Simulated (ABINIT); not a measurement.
# Electron bands of Cl₂

Cl₂ (space group Cmce, No. 64), with a = 6.290 Å, b = 4.500 Å and c = 8.210 Å. These bands were taken from a PBE calculation by ABINIT (a plane-wave cutoff of 680 eV). Dots are the computed points. Zero is the top of the valence band.

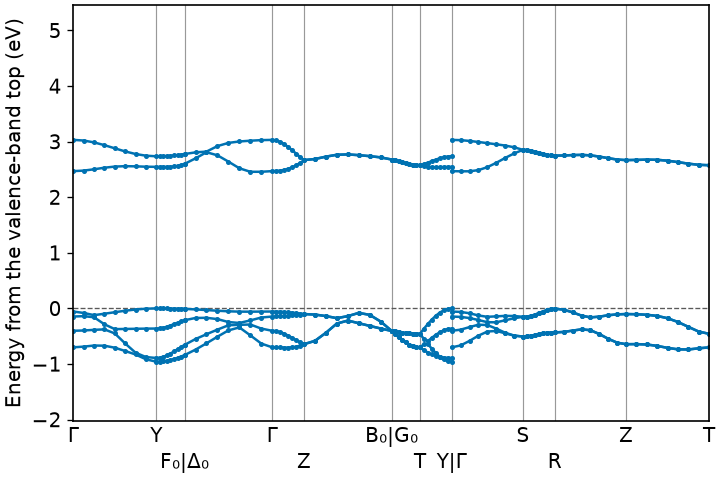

On the lines shown, the highest filled state is at Y, the lowest empty one between Γ and Δ₀ (about 25 % of the way from Γ). The gap between them is 2.46 eV and indirect; the smallest vertical gap is 2.51 eV, between Γ and Δ₀ (about 12 % of the way from Γ). Another maximum, at R, lies only 5 meV lower. Another minimum, between Γ and S (about 12 % of the way from Γ), lies only 8 meV higher. The uppermost set of filled bands, four in number, spans 1.0 eV on these lines. Gaps from PBE tend to fall short of measured ones, often by a third or more.

Measured cost of this study's runs, whether or not they are used above (ABINIT, PBE, Cl, 4 atoms, cutoff 25 Ha), all on 8 MPI ranks of Arm Neoverse V2, shared host:

| run | k-mesh | wall time |
| --- | --- | --- |
| SCF | 6×6×4 | 15 s |
| bands | – | 17 s |

Each time is that of one step. Some steps read the files of earlier runs, which need not all be listed here.
